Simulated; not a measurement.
System: Sn₂Ir, space group Fm-3m (No. 225).

Structure:
```
CELL_PARAMETERS angstrom
0.00000 3.17370 3.17370
3.17370 0.00000 3.17370
3.17370 3.17370 0.00000
ATOMIC_POSITIONS crystal
Sn 0.25000 0.25000 0.25000
Sn 0.75000 0.75000 0.75000
Ir 0.00000 0.00000 0.00000
```

How it was computed, with an electronic-structure code: elements put in turn on all sites of one element of the given relaxed cell, each crystal relaxed again keeping its symmetry; energy over elements is per atom, over the elements' standard states; plane waves with PAW datasets, Γ-centred k mesh; energies extrapolated to zero smearing. Level: PBEsol.

- wave cutoff: 420 eV

Crystals with magnetic elements were run with spin.

Predict the formation energies of the crystals made by putting other elements on the sites of Sn. The cases: Mg; Ni; Sr.

The lowest is Sr, at −0.0169 eV/atom; the next, Mg, is 0.0272 eV/atom higher.

```tsv
element in place of Sn	formation energy (eV/atom)	volume per atom (Å³)
Mg	0.0103	19.43
Ni	0.7026	14.43
Sr	-0.0169	30.11
```

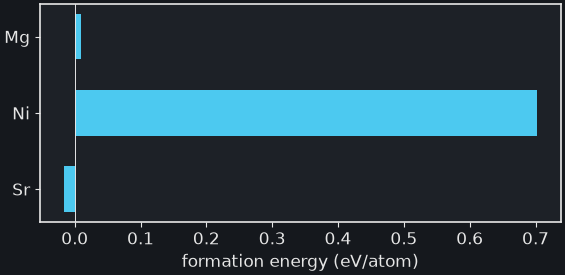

Run times: 4 timed runs behind this (PBEsol cell relaxation; inputs of 3 atoms) took 6.5 to 57 s of wall time each, on one thread of Arm Neoverse N1 or Intel Xeon Platinum 8488C (Sapphire Rapids). The hosts were shared, and the program was a development build.
